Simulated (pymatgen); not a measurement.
# Mo₃Sb₇: X-ray powder diffraction

Mo₃Sb₇ is cubic, space group Im3̄m (No. 229). This is a computed pattern, not a measured one: kinematic X-ray intensities for X-rays of 0.2066 Å from 2° to 8°, with the atoms at rest and neutral spherical atoms. Lines under 1 % of the strongest are left out.

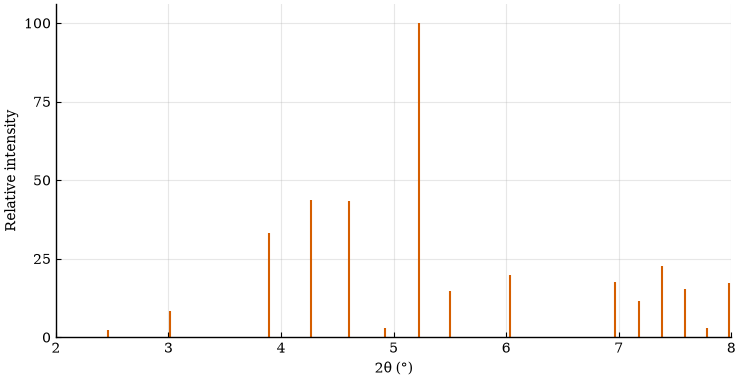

**Where would the line at 3.89° stand with Mo Kα radiation (0.71073 Å)?** The spacing stays at 3.042 Å, so sin θ = 0.71073 / (2 × 3.042) = 0.1168 and 2θ = 13.4°.

**What d belongs to the highest line, at 2θ = 5.22°?** d = λ / (2 sin θ) = 0.2066 / (2 × sin 2.610°) = 2.268 Å; the planes are (330).

**The line at 3.89° is (310). How long is the edge of the cubic cell?** a = d√10 = 3.042 × 3.162 = 9.62 Å.

Measured cost: 1.5 s on 1 thread of Arm Neoverse V2, shared host (pymatgen, X-ray powder pattern, Sb7Mo3).
